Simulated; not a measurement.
# Bands by layer and vacuum level of trilayer GaS

Aim: the bands that angle-resolved photoemission would see on trilayer GaS, and the vacuum level.

Main program and level: unnamed code; DFT, PBEsol, plane-wave PAW, default files, scalar-relativistic, in the first sound run; inputs show where later runs differ.

## Step 1: Set-up

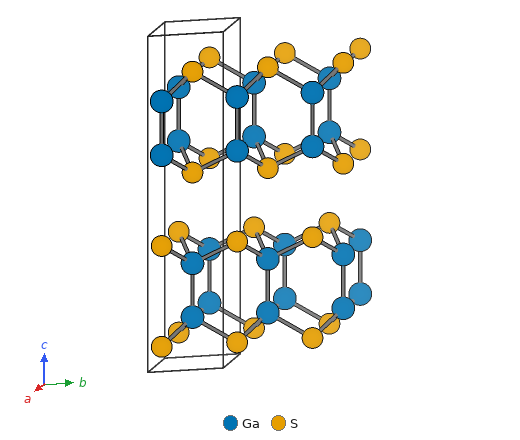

The starting structure, seen slightly off an axis (gallium blue, sulfur orange). 2×3×1 cells are drawn.

## Step 2: The crystal that the slab is cut from

The crystal itself, as given and without relaxation, is the reference for what the surface changes.

The input, input.yaml:

```yaml
crystal:
  lattice:
    - [3.585, 0.0, 0.0]
    - [-1.7925, 3.1047010726, 0.0]
    - [0.0, 0.0, 15.5]
  atoms:
    - { symbol: Ga, position: [0.6666666667, 0.3333333333, 0.83] }
    - { symbol: Ga, position: [0.3333333333, 0.6666666667, 0.33] }
    - { symbol: Ga, position: [0.6666666667, 0.3333333333, 0.67] }
    - { symbol: Ga, position: [0.3333333333, 0.6666666667, 0.17] }
    - { symbol: S, position: [0.6666666667, 0.3333333333, 0.4] }
    - { symbol: S, position: [0.3333333333, 0.6666666667, 0.9] }
    - { symbol: S, position: [0.6666666667, 0.3333333333, 0.1] }
    - { symbol: S, position: [0.3333333333, 0.6666666667, 0.6] }
kpoints:
  mp_grid: { grid: [12, 12, 2] }
scf:
  occupations: { method: fermi_dirac, width: 0.02 }
  n_extra_bands: 12
hamiltonian:
  xc: pbesol
  pseudopotentials: { kind: paw }
output:
  forces: true
  stress: true
  efg: { contact_densities: true }
  dos:
    projected: true
    de: 0.05
    e_range: [-30, 12]
    nscf_kmesh: { grid: [12, 12, 4] }
```

Started as:

```
dft run input.yaml --threads 4 --pin off --max-ram 12288MiB --backend cpu --events-out ev --progress --plain --runs-dir out
```

Numbers of over 12 decimals in the logs are rounded to 6 here.

What it wrote:

```text
scf.n_extra_bands = 12 over 38 filled bands (N_el = 76.0): the run solves 50 bands
Engine: dft, x86_64-unknown-linux-gnu
Pseudopotentials: kind: paw
Pseudopotential: Ga, paw, valence charge 13, recommended cutoff 420 eV (normal), Ga.paw
Pseudopotential: S, paw, valence charge 6, recommended cutoff 420 eV (normal), S.paw
Functional definition: PBEsol
  exchange = pbesol_x
  correlation = pbesol_c
Crystal: 8 atoms, lattice volume = 172.520 Å³
Basis set: ecut = 420 eV, 3333 PW (Γ), exchange–correlation on 48×48×216 points (8 copies of the dense FFT grid, shifted against one another)
Bands: 50, of which v1, the nominal top of the filled ones, is band 38 counted from 1 (37 counted from 0)
Symmetry: 24 space group operations
Space group: P63/mmc (ITA 194), of the structure as read, at distance tolerance 5.6e-5 Å
k-points: 38 of 288
Non-local potential: Ga, projectors of the file, l = 0: 2, l = 1: 2, l = 2: 3, l = 3: 1
Non-local potential: S, projectors of the file, l = 0: 2, l = 1: 2, l = 2: 2
PAW form: soft (Blöchl's): semilocal exchange-correlation on the pseudo side does not see the compensation charge
PAW frozen core: Ga, regenerated for the run's functional, and the local potential with it (the file was generated under x = pbe(κ = 0.804, μ = 0.219515), c = pbe(β = 0.066725))
PAW frozen core: S, regenerated for the run's functional, and the local potential with it (the file was generated under x = pbe(κ = 0.804, μ = 0.219515), c = pbe(β = 0.066725))
PAW one-centre angular grid: Ga, 590 points (default); XC on 64 Gauss nodes
PAW one-centre angular grid: S, 110 points (default); XC on 64 Gauss nodes
Initial density: superposition of atomic densities (neutral atoms: chi_scale 0, normalization atom), corrected by the library's trained network
Initial wavefunctions: pseudopotential atomic-orbital guess
Functional: x = pbesol(κ = 0.804, μ = 0.123457), c = pbesol(β = 0.046)
SCF iter   1: F=—  HF=-18517.649296 eV  |F-HF|=—  |Δ(HF+E_count)|=         —  Δρ=5.11e-3  dr2=7.80e-2  ethr=1.77e-3  ⟨swp⟩=6.0  Hψ=7276  notcnv=0  defer=7
preconditioner: auto → Resta (q_TF=auto, 2.380 Å⁻¹)  ε∞=3.7  [insulator: Δε(μ)=1.399 eV  Ē_g=14.864 eV  σ=0.020 eV  W_gap=1.00  n_scr=52 (ndim 8)  ℏωp=24.6 eV  f_vac=0.035  D(μ)=0.00/eV (n_scr^D=0)  ε∞_Penn≈3.7]
SCF iter   2: F=—  HF=-18517.631392 eV  |F-HF|=—  |Δ(HF+E_count)|=   1.79e-2  Δρ=1.63e-3  dr2=5.69e-3  ethr=1.03e-4  ⟨swp⟩=2.6  Hψ=2873  notcnv=0  defer=286
SCF iter   3: F=—  HF=-18517.630549 eV  |F-HF|=—  |Δ(HF+E_count)|=   8.43e-4  Δρ=6.48e-4  dr2=8.58e-4  ethr=7.49e-6  ⟨swp⟩=2.0  Hψ=2084  notcnv=0  defer=286
SCF iter   4: F=—  HF=-18517.630586 eV  |F-HF|=—  |Δ(HF+E_count)|=   3.64e-5  Δρ=1.39e-4  dr2=2.99e-5  ethr=1.13e-6  ⟨swp⟩=2.7  Hψ=2798  notcnv=0  defer=286
SCF iter   5: F=—  HF=-18517.630650 eV  |F-HF|=—  |Δ(HF+E_count)|=   6.41e-5  Δρ=7.89e-5  dr2=1.19e-5  ethr=3.93e-8  ⟨swp⟩=2.0  Hψ=3058  notcnv=0  defer=286
SCF iter   6: F=—  HF=-18517.630642 eV  |F-HF|=—  |Δ(HF+E_count)|=   7.31e-6  Δρ=2.25e-5  dr2=7.27e-7  ethr=1.56e-8  ⟨swp⟩=2.0  Hψ=3058  notcnv=0  defer=286
SCF iter   7: F=-18517.630644 eV  HF=-18517.630644 eV  |F-HF|=6.83e-8  |Δ(HF+E_count)|=   1.18e-6  Δρ=3.79e-6  dr2=3.04e-8  ethr=1.32e-10  ⟨swp⟩=9.8  Hψ=8929  notcnv=0
SCF 1 converged in 7 iterations: F = -18517.630644 eV  dr2 = 3.04e-8
  greatest PAW one-centre occupation: 0.995 electrons in one spin orbital (limit 2), on the Ga atom at site 2 (counted from 0), in its partial waves of l = 2
NSCF: frozen V_eff on 57 k-points
SCF converged after 7 iterations
Free energy (F): -18517.630644 eV
Harris-Foulkes:  -18517.630644 eV  (|F-HF|=6.83e-8)
Internal energy: -18517.630644 eV  (E = F + TS)
E sigma→0 (E₀):  -18517.630644 eV
Fermi energy:    6.983769 eV
--- Per-component energies (eV) ---
  E_band       = -323.620235
  E_kinetic    = 887.134276
  E_local      = -9996.312250  (includes V_loc(G=0)·N_el)
  E_nonlocal   = 1820.576333
  E_hartree    = 4606.304222
  E_xc         = -656.687242
  E_vxc        = -579.452498  (∫ρ·V_xc dr)
  E_paw        = -10136.572460  (= ΣΔE_a)
  E_vpaw       = -1668.171958  (= ΣTr[D̂ρ^β])
  E_aug_tail   = -0.000447  (compensation charges beyond the density's cutoff)
  E_ewald      = -5045.772784
  E_core_change = 3.699709  (= ΣΔE_core)
  E_smearing   = -0.000000  (= −TS)
  E_closure    = 0.000000  (closes the sum)
  Σ components = -18517.630644   (vs F -18517.630644, Δ=0.00e0)
--- Forces (eV/Å), atoms counted from 1 ---
  atom   1  Ga    -0.00000000     0.00000000    -0.21153969
  atom   2  Ga    -0.00000000    -0.00000000    -0.21153969
  atom   3  Ga     0.00000000     0.00000000     0.21153969
  atom   4  Ga     0.00000000    -0.00000000     0.21153969
  atom   5  S     -0.00000000     0.00000000    -0.10957988
  atom   6  S     -0.00000000    -0.00000000    -0.10957988
  atom   7  S     -0.00000000     0.00000000     0.10957988
  atom   8  S      0.00000000    -0.00000000     0.10957988
  max |Σ_I F_I| component: 3.70e-17 eV/Å
--- Stress (GPa, compression-positive) ---
       -0.710147       0.000000       0.000000
       -0.000000      -0.710147       0.000000
        0.000000       0.000000      -1.138248
  P = ⅓ Tr σ = -0.8528 GPa (-8.528 kbar)
--- PAW observables at the nuclei: V_zz in 10²¹ V/m², potentials from the cell's mean, atoms counted from 1 ---
  atom   1  Ga V_zz =    -7.245659   η = 0.0000   by run symmetry: allowed
            electrostatic potential = -4128.975331 V   contact ρ = 187048.274926 e/Å³
  atom   2  Ga V_zz =    -7.245659   η = 0.0000   by run symmetry: allowed
            electrostatic potential = -4128.975331 V   contact ρ = 187048.274926 e/Å³
  atom   3  Ga V_zz =    -7.245659   η = 0.0000   by run symmetry: allowed
            electrostatic potential = -4128.975331 V   contact ρ = 187048.274926 e/Å³
  atom   4  Ga V_zz =    -7.245659   η = 0.0000   by run symmetry: allowed
            electrostatic potential = -4128.975331 V   contact ρ = 187048.274926 e/Å³
  atom   5  S  V_zz =    -5.601662   η = 0.0000   by run symmetry: allowed
            electrostatic potential = -1632.286273 V   contact ρ = 19702.586446 e/Å³
  atom   6  S  V_zz =    -5.601662   η = 0.0000   by run symmetry: allowed
            electrostatic potential = -1632.286273 V   contact ρ = 19702.586446 e/Å³
  atom   7  S  V_zz =    -5.601662   η = 0.0000   by run symmetry: allowed
            electrostatic potential = -1632.286273 V   contact ρ = 19702.586446 e/Å³
  atom   8  S  V_zz =    -5.601662   η = 0.0000   by run symmetry: allowed
            electrostatic potential = -1632.286273 V   contact ρ = 19702.586446 e/Å³
--- Band table (eV; the first three rows and the last of 38) ---
  k-point 0: bands = [... 34 lower, 4.7653, 4.8324, 4.8324, 6.2619, 7.7977, 8.5157, 8.9760, 9.1902, ... 8 higher]
  k-point 1: bands = [... 34 lower, 4.8019, 4.8019, 5.5077, 5.5077, 8.2568, 8.2568, 9.0640, 9.0640, ... 8 higher]
  k-point 2: bands = [... 34 lower, 4.6285, 4.7359, 5.0135, 6.2182, 8.2637, 8.8470, 9.3700, 9.5789, ... 8 higher]
  k-point 37: bands = [... 34 lower, 3.6883, 3.6883, 4.4127, 4.4127, 8.1577, 8.1577, 9.2581, 9.2581, ... 8 higher]
```

Elapsed: 6.1 s, on 4 threads of Intel Xeon 6975P-C (Granite Rapids), shared host; peak memory 0.87 GiB.

Reading the cycles: dr2 is the Hartree energy of the density residual (eV), the measure of convergence; HF is the Harris–Foulkes estimate of the energy, which meets the free energy F at convergence.

This step gave:

```
free energy                                    : -18517.6306 eV
Fermi energy                                   : 6.984 eV
symmetry operations                            : 24
pressure                                       : -0.8528 GPa
gap on the k-mesh                              : 1.463 eV
zero of energy                                 : valence-band maximum
share of occupied states in no projected shell : 0.0032 of the occupied states in the window
```

The DOS has structure finer than the step of the table below, so its rows give means over 2 eV, whole bins alone (the curve runs from -16.6 to 5.40 eV). Peaks (eV: height): total -15.1: 43.9, -14.7: 108; S 3p -6.5: 3.37, -4.2: 4.17, -2.3: 7.43, 2.9: 2.40; Ga 4p -4.2: 1.95, 2.2: 2.41, 4.4: 4.09, 5.1: 6.84; S 3s -15.1: 4.54, -12.4: 5.58, -6.6: 0.917; Ga 4s -7.3: 3.19, -6.6: 3.41, 2.9: 2.96, 5.1: 0.479.

DOS against E, zero at the valence-band maximum; means over each step; values in states/eV/cell:

| E (eV) | total | S 3p | Ga 4p | S 3s | Ga 4s | Ga 3d |
| --- | --- | --- | --- | --- | --- | --- |
| -14 | 18.3 | 0.0846 | 0.264 | 0.806 | 0.227 | 16.9 |
| -12 | 2.68 | 0.0296 | 0.471 | 1.69 | 0.129 | 0.354 |
| -10 | 0 | 0 | 0 | 0 | 0 | 0 |
| -8 | 0.966 | 0.363 | 0.0481 | 0.0375 | 0.505 | 0.00449 |
| -6 | 2.53 | 1.04 | 0.381 | 0.221 | 0.860 | 0.0127 |
| -4 | 4.56 | 3.01 | 1.09 | 0.142 | 0.252 | 0.0270 |
| -2 | 5.32 | 3.88 | 1.08 | 0.0789 | 0.203 | 0.0340 |
| 0 | 0.624 | 0.423 | 0.131 | 0.00620 | 0.0477 | 0.00279 |
| 2 | 3.24 | 0.984 | 0.972 | 0.191 | 0.829 | 0.00872 |
| 4 | 4.48 | 0.790 | 2.17 | 0.231 | 0.461 | 0.00572 |

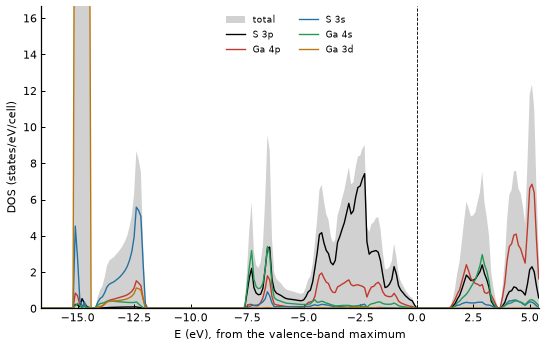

DOS against E. The peaks of deep states run off the scale.

Maxima picked by a test of local sharpness, so broad peaks and shoulders can be missing; peaks within 0.45 eV of a curve's cut are left out. Valence peaks, by row:

| photon energy (eV) | binding energy (eV) | height (% of the maximum within 13 eV) | main shell | its share (%) |
| --- | --- | --- | --- | --- |
| 21.2 | 6.58 | 27.41 | S 3p | 87.53 |
| 21.2 | 4.08 | 55.19 | S 3p | 87.95 |
| 21.2 | 2.53 | 100 | S 3p | 93.69 |
| 21.2 | 1.03 | 33.15 | S 3p | 88.86 |
| 40.8 | 14.78 | 536.5 | Ga 3d | 98.02 |
| 40.8 | 6.63 | 31.44 | S 3p | 45.45 |
| 40.8 | 4.08 | 39.1 | S 3p | 74.52 |
| 40.8 | 2.53 | 65.07 | S 3p | 86.44 |
| 40.8 | 1.03 | 22.66 | S 3p | 78.04 |
| 150 | 14.78 | 673.8 | Ga 3d | 99.54 |
| 150 | 6.63 | 15.18 | S 3p | 43.11 |
| 150 | 4.08 | 18.59 | S 3p | 71.81 |
| 150 | 2.53 | 30.89 | S 3p | 83.41 |
| 1487 | 14.78 | 497.3 | Ga 3d | 97.51 |
| 1487 | 6.63 | 32.74 | Ga 4s | 43.92 |
| 1487 | 4.13 | 27.14 | S 3p | 49.59 |
| 1487 | 2.53 | 37.42 | S 3p | 69.69 |
| 5415 | 14.78 | 201.5 | Ga 3d | 86.99 |
| 5415 | 12.58 | 100 | S 3s | 71.26 |
| 5415 | 6.63 | 69.33 | Ga 4s | 69.37 |
| 5415 | 4.18 | 34.46 | Ga 4s | 33.07 |
| 5415 | 2.53 | 35.3 | S 3p | 48.39 |
| 5415 | 1.78 | 28.51 | Ga 4s | 34.59 |

The spectra weight each projected shell by its atomic cross section (Dirac–Hartree–Slater) and angular factor, for unpolarised light with the analyser at 54.7° from the beam. Broadening, on top of any smearing of the DOS itself: a Gaussian of 0.3 eV and a Lorentzian of 0.05 eV plus 0.08 times the binding energy (full widths), Fermi edge at 300 K. Curves are cut 10 eV under the photon energy, above any shell that the free atom's threshold puts out of reach, or at the lower edge of the window: 11.2 eV at 21.2 eV, 16.6 eV at 40.8 eV, 16.6 eV at 150 eV, 16.6 eV at 1486.7 eV and 16.6 eV at 5414.7 eV. Dipole terms alone, which is rough above 3 keV; no background, satellites or final-state effects.

How the area divides among the shells (%):

| shell | 21.2 eV | 40.8 eV | 150 eV | 1486.7 eV | 5414.7 eV |
| --- | --- | --- | --- | --- | --- |
| Ga 4s | 0.2 | 1.5 | 0.4 | 3.5 | 17.9 |
| Ga 4p | 9.3 | 1.2 | 0.2 | 2.1 | 4.6 |
| Ga 3d | 0.0 | 78.4 | 92.5 | 79.5 | 43.6 |
| S 3s | 0.0 | 6.8 | 1.8 | 8.7 | 27.7 |
| S 3p | 90.6 | 12.1 | 5.1 | 6.2 | 6.1 |

Cross sections used, in Mb an electron:

| shell | 21.2 eV | 40.8 eV | 150 eV | 1486.7 eV | 5414.7 eV |
| --- | --- | --- | --- | --- | --- |
| Ga 4s | 0.0091 | 0.067 | 0.022 | 5.8e-4 | 4.1e-5 |
| Ga 4p | 0.35 | 0.035 | 0.0076 | 2.1e-4 | 6.6e-6 |
| Ga 3d | - | 0.40 | 0.57 | 0.0015 | 1.1e-5 |
| S 3s | - | 0.21 | 0.067 | 9.8e-4 | 4.3e-5 |
| S 3p | 1.1 | 0.14 | 0.071 | 2.5e-4 | 3.5e-6 |

(Part 1 of 4 ends here.)

[Logs are printed without paths, hosts, clocks, repeated set-up lines and the standing remarks that a program may print on its own settings, such as how far it seeks lower states.]

[Hosts, paths, dates, database ids (printed as entryN), source tags and the programs' standing remarks are cut or masked in the printed files.]

[Maps of the electrostatic potential energy from the program leave out the sawtooth potential of an applied field or a dipole correction, so their vacuum need not be flat; work functions include it.]
